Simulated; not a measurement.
## Single-point calculation of LuCd

System: LuCd (Pm-3m, 2 atoms in the cell).
Method: DFT PBEsol, scalar-relativistic, plane waves, PAW, no spin polarisation.

The structure derives from a Materials Project entry. Figures and captions count atoms from 1; the log counts them from 0 in places.

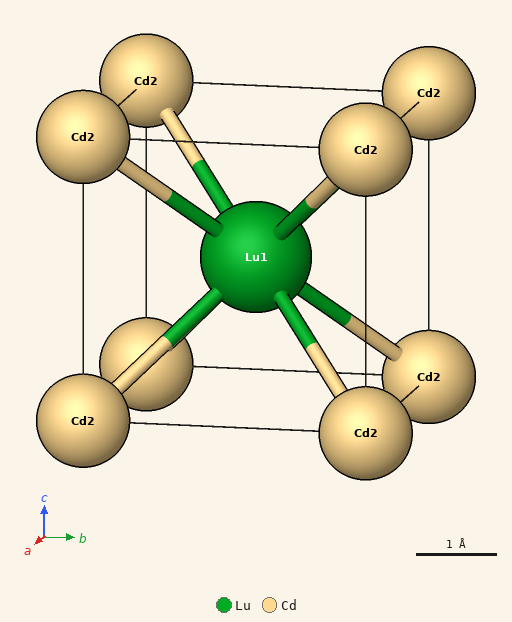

Fig. 1: The input geometry (ball-and-stick view of the cell of the calculation, seen slightly off an axis; atoms are numbered from 1 in the order of the input). Near neighbours in the crystal (not all of them lie inside the picture): Lu has 8 Cd at 3.15 Å; Cd has 8 Lu at 3.15 Å.

Summary:

- outcome: converged
- space group (tolerance 0.01 Å): Pm-3m (221)
- electrons treated: 45
- free energy: −22796.1479 eV
- Fermi energy: 14.875 eV
- gap on the k-point mesh: none (metallic)
- pressure: −1.75 GPa
- largest force (length of the vector): under 0.001 eV/Å
- hardware: 1 thread of Arm Neoverse V1, 112 GiB of memory available, shared host
- wall time: 11 s
- peak memory: 0.35 GiB

The input:
```yaml
crystal:
  lattice:
    - [3.64099005, 0.0, 0.0]
    - [0.0, 3.64099005, 0.0]
    - [0.0, 0.0, 3.64099005]
  atoms:
    - { symbol: Lu, position: [0.5, 0.5, 0.5] }
    - { symbol: Cd, position: [0.0, 0.0, 0.0] }
basis:
  ecutwfc: 420
  fft_grid_basis: typed
kpoints:
  mp_grid: { grid: [10, 10, 10] }
hamiltonian:
  xc: pbesol
  pseudopotentials: { kind: paw }
scf:
  occupations: { method: gaussian, width: 0.05 }
output:
  forces: true
  stress: true
  eigenvalues: true
  bader: true
  write_density: true
  volumetric_format: npy
```

Launched with:
```bash
dft run input.yaml --threads 1 --pin off --max-ram 2560MiB --backend cpu --events-out ev --progress --plain --runs-dir out
```

Log:
```
Engine: dft, aarch64-unknown-linux-gnu
Pseudopotentials: kind: paw
Pseudopotential: Lu, paw, valence charge 25, recommended cutoff 420 eV (normal), Lu.paw
Pseudopotential: Cd, paw, valence charge 20, recommended cutoff 420 eV (normal), Cd.paw
Functional definition: PBEsol
  exchange = pbesol_x
  correlation = pbesol_c
Crystal: 2 atoms, lattice volume = 48.268 Å³
Basis set: ecut = 420 eV, 949 PW (Γ), exchange–correlation on 50×50×50 points (8 copies of the dense FFT grid, shifted against one another)
Bands: 27, of which v1, the nominal top of the filled ones, is band 23 counted from 1 (22 counted from 0)
Symmetry: 48 space group operations
Space group: Pm-3m (ITA 221), of the structure as read, at distance tolerance 3.6e-5 Å
k-points: 56 of 1000
Non-local potential: Lu, projectors of the file, l = 0: 3, l = 1: 2, l = 2: 2, l = 3: 3
Non-local potential: Cd, projectors of the file, l = 0: 3, l = 1: 2, l = 2: 2, l = 3: 1
PAW form: soft (Blöchl's): semilocal exchange-correlation on the pseudo side does not see the compensation charge
PAW frozen core: Lu, regenerated for the run's functional, and the local potential with it (the file was generated under x = pbe(κ = 0.804, μ = 0.2195149727645171), c = pbe(β = 0.06672455060314922))
PAW frozen core: Cd, regenerated for the run's functional, and the local potential with it (the file was generated under x = pbe(κ = 0.804, μ = 0.2195149727645171), c = pbe(β = 0.06672455060314922))
PAW one-centre angular grid: Lu, 590 points (default); XC on 64 Gauss nodes
PAW one-centre angular grid: Cd, 590 points (default); XC on 64 Gauss nodes
Initial density: superposition of atomic densities (neutral atoms: chi_scale 0, normalization atom), corrected by the library's trained network
Initial wavefunctions: pseudopotential atomic-orbital guess
Functional: x = pbesol(κ = 0.804, μ = 0.12345679012345678), c = pbesol(β = 0.046)
SCF iter   1: F=—  HF=-22796.151352 eV  |F-HF|=—  |Δ(HF+E_count)|=         —  Δρ=4.40e-3  dr2=7.54e-3  ethr=1.77e-3  ⟨swp⟩=5.1  Hψ=7467  notcnv=0
preconditioner: auto → Kerker (q_TF=auto, 2.697 Å⁻¹)  [metal: Δε(μ)=0.046 eV  Ē_g=12.352 eV  σ=0.050 eV  W_gap=0.43  n_scr=18 (ndim 8)  ℏωp=31.6 eV  f_vac=0.000  D(μ)=0.79/eV (n_scr^D=0)]
SCF iter   2: F=—  HF=-22796.148089 eV  |F-HF|=—  |Δ(HF+E_count)|=   3.26e-3  Δρ=1.48e-3  dr2=8.24e-4  ethr=1.68e-5  ⟨swp⟩=2.4  Hψ=3517  notcnv=0  defer=9
SCF iter   3: F=—  HF=-22796.147981 eV  |F-HF|=—  |Δ(HF+E_count)|=   1.08e-4  Δρ=6.19e-4  dr2=1.32e-4  ethr=1.83e-6  ⟨swp⟩=2.2  Hψ=2863  notcnv=0  defer=9
SCF iter   4: F=—  HF=-22796.147907 eV  |F-HF|=—  |Δ(HF+E_count)|=   7.40e-5  Δρ=4.30e-4  dr2=4.29e-5  ethr=2.93e-7  ⟨swp⟩=2.9  Hψ=3037  notcnv=0  defer=9
SCF iter   5: F=—  HF=-22796.147899 eV  |F-HF|=—  |Δ(HF+E_count)|=   8.18e-6  Δρ=9.20e-5  dr2=4.64e-6  ethr=9.53e-8  ⟨swp⟩=2.0  Hψ=2711  notcnv=0  defer=9
SCF iter   6: F=—  HF=-22796.147898 eV  |F-HF|=—  |Δ(HF+E_count)|=   1.11e-6  Δρ=3.98e-5  dr2=5.84e-7  ethr=1.03e-8  ⟨swp⟩=2.2  Hψ=2837  notcnv=0  defer=9
SCF iter   7: F=-22796.147898 eV  HF=-22796.147898 eV  |F-HF|=2.27e-8  |Δ(HF+E_count)|=   1.45e-7  Δρ=8.26e-6  dr2=3.05e-8  ethr=2.22e-10  ⟨swp⟩=9.3  Hψ=9622  notcnv=0
SCF 1 converged in 7 iterations: F = -22796.147898 eV  dr2 = 3.05e-8
  greatest PAW one-centre occupation: 1.000 electrons in one spin orbital (limit 2), on the Cd atom at site 1 (counted from 0), in its partial waves of l = 0
SCF converged after 7 iterations
Free energy (F): -22796.147898 eV
Harris-Foulkes:  -22796.147898 eV  (|F-HF|=2.27e-8)
Internal energy: -22796.146874 eV  (E = F + TS)
E sigma→0 (E₀):  -22796.147386 eV
Entropy (-TS):   -0.001023 eV (-0.512 meV/atom)
Fermi energy:    14.874818 eV
--- Per-component energies (eV) ---
  E_band       = -370.982734
  E_kinetic    = 922.428571
  E_local      = -9436.596494  (includes V_loc(G=0)·N_el)
  E_nonlocal   = 615.911611
  E_hartree    = 4095.974565
  E_xc         = -392.592749
  E_vxc        = -479.410834  (∫ρ·V_xc dr)
  E_paw        = -11266.193050  (= ΣΔE_a)
  E_vpaw       = -185.255959  (= ΣTr[D̂ρ^β])
  E_aug_tail   = 0.000034  (compensation charges beyond the density's cutoff)
  E_ewald      = -7336.613489
  E_core_change = 1.534127  (= ΣΔE_core)
  E_smearing   = -0.001023  (= −TS)
  E_closure    = -0.000000  (closes the sum)
  Σ components = -22796.147898   (vs F -22796.147898, Δ=0.00e0)
--- Forces (eV/Å), atoms counted from 1 ---
  atom   1  Lu     0.00000000     0.00000000     0.00000000
  atom   2  Cd    -0.00000000     0.00000000     0.00000000
  max |Σ_I F_I| component: 1.45e-29 eV/Å
--- Stress (GPa, compression-positive) ---
       -1.751654       0.000000       0.000000
       -0.000000      -1.751654       0.000000
       -0.000000       0.000000      -1.751654
  P = ⅓ Tr σ = -1.7517 GPa (-17.517 kbar)
--- Band table (eV; the first three rows and the last of 56) ---
  k-point 0: bands = ["-87.7292", "-48.7931", "-48.7931", "-48.7931", "-41.8180", "-12.4171", "-12.4171", "-12.4171", "6.0233", "6.0233", "6.3658", "6.3658", "6.3658", "7.1841", "9.4304", "9.4304", "9.4304", "9.4365", "9.4365", "9.4365", "9.4510", "15.1104", "15.1104", "19.2062", "19.2062", "19.2062", "19.4196"]
  k-point 1: bands = ["-87.7292", "-48.7933", "-48.7931", "-48.7931", "-41.8176", "-12.4331", "-12.4159", "-12.4159", "6.0306", "6.0555", "6.3571", "6.3571", "6.3680", "7.3325", "9.4309", "9.4321", "9.4321", "9.4328", "9.4389", "9.4389", "9.4522", "15.0121", "15.1207", "18.3091", "18.3091", "18.8970", "19.1972"]
  k-point 2: bands = ["-87.7292", "-48.7939", "-48.7930", "-48.7930", "-41.8164", "-12.4748", "-12.4128", "-12.4128", "6.0498", "6.1381", "6.3347", "6.3347", "6.3738", "7.7722", "9.4241", "9.4322", "9.4362", "9.4362", "9.4458", "9.4458", "9.4557", "14.4687", "15.1485", "17.4729", "17.4729", "18.4265", "19.1736"]
  k-point 55: bands = ["-87.7290", "-48.7949", "-48.7949", "-48.7949", "-41.8041", "-12.5439", "-12.5439", "-12.5439", "6.1382", "6.1382", "6.1382", "6.6333", "6.6333", "9.3944", "9.4281", "9.4281", "9.4281", "9.4560", "9.4560", "9.4560", "13.0812", "13.0812", "13.0812", "15.2762", "19.3685", "19.3685", "19.3685"]
--- Bader charges: 2 sites ---
  site symbol  charge [e]  shift [e]
     0     Lu      1.2637     0.0000
     1     Cd     -1.2637     0.0000
  estimated error of the sums over rays = 4.6e-4 e
```
